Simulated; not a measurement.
# Image charges in a defect calculation: Mg_i in MgH₂

A Mg interstitial, placed in a void with 6 neighbours (Mg_i) in MgH₂ (Pbcn), in a supercell of 96 atoms. The total energies were computed with PBEsol. The same total energies are turned into formation energies twice: with the image charges screened by the host's static dielectric constant, and with the electronic dielectric constant.

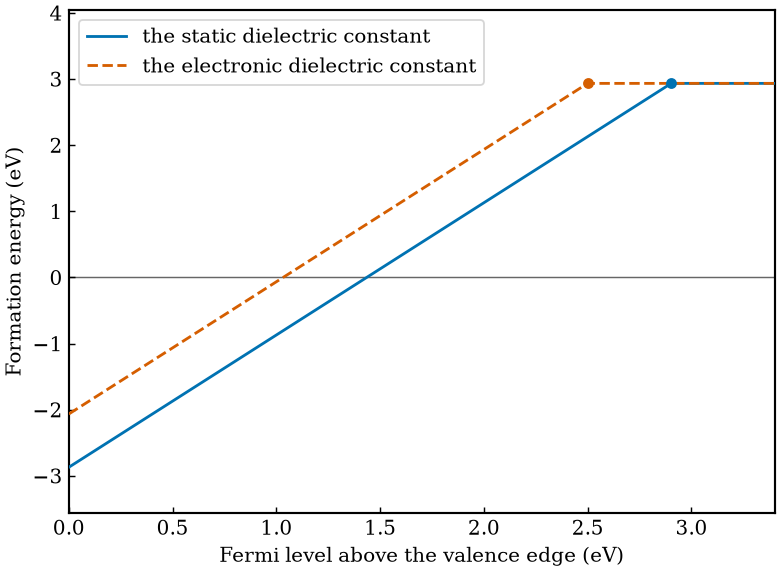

| charge state | static dielectric constant (eV) | the electronic dielectric constant (eV) | difference (eV) |
| --- | --- | --- | --- |
| +2 | −2.87 | −2.06 | 0.81 |
| +1 | 0.28 | 0.48 | 0.20 |
| 0 | 2.94 | 2.94 | 0.00 |

The ions were relaxed, so their share of the screening is missing; the state +2 shifts up by 0.81 eV, while the neutral one stays. ε(+2/0) moves from 2.90 to 2.50 eV above the valence edge. Energies are for the Fermi level at the valence edge, with pure elements as references.

Wall times in the study that this comes from, which may hold more runs than are used here, all on 4 threads of Arm Neoverse V1, shared host:

| run | level | formula | atoms | charge | k-mesh | cutoff | runs | wall time |
| --- | --- | --- | --- | --- | --- | --- | --- | --- |
| relaxation of atoms | PBEsol, spin-polarised | Mg33H64 | 97 | -1 | 1×1×1 | 420 eV | 1 | 6.4 min |
| relaxation of atoms | PBEsol | Mg33H64 | 97 | 0 | 1×1×1 | 420 eV | 1 | 4.3 min |
| relaxation of atoms | PBEsol, spin-polarised | Mg33H64 | 97 | +1 | 1×1×1 | 420 eV | 1 | 1.8 min |
| relaxation of atoms | PBEsol | Mg33H64 | 97 | +2 | 1×1×1 | 420 eV | 1 | 52 s |
| relaxation of atoms | PBEsol | MgH2 | 24 | 0 | 2×1×2 | 420 eV | 1 | 2 s |
| SCF and bands | PBEsol | MgH2 | 12 | 0 | 6×5×6 | 420 eV | 2 | 11 s each |
| SCF and fields at the nuclei, from a saved state | PBEsol, spin-polarised | Mg33H64 | 97 | -1 | 2×2×2 | 420 eV | 1 | 3.8 min |
| SCF, from a saved state | PBEsol | Mg33H64 | 97 | 0 | 2×2×2 | 420 eV | 4 | 64 to 94 s each |
| SCF and fields at the nuclei, from a saved state | PBEsol, spin-polarised | Mg33H64 | 97 | +1 | 2×2×2 | 420 eV | 1 | 2.9 min |
| SCF, from a saved state | PBEsol | Mg33H64 | 97 | +2 | 2×2×2 | 420 eV | 1 | 79 s |
| SCF | PBEsol | MgH2 | 24 | 0 | 4×2×4 | 420 eV | 1 | 1.5 s |
| place-levels (post-processing) | PBEsol | Mg33H64 | 97 | 0 | – | – | 1 | 0.57 s |
| place-levels (post-processing) (altered settings) | PBEsol | Mg33H64 | 97 | 0 | – | – | 1 | 0.55 s |

Each time is that of one step. Some steps read the files of earlier runs, which need not all be listed here.
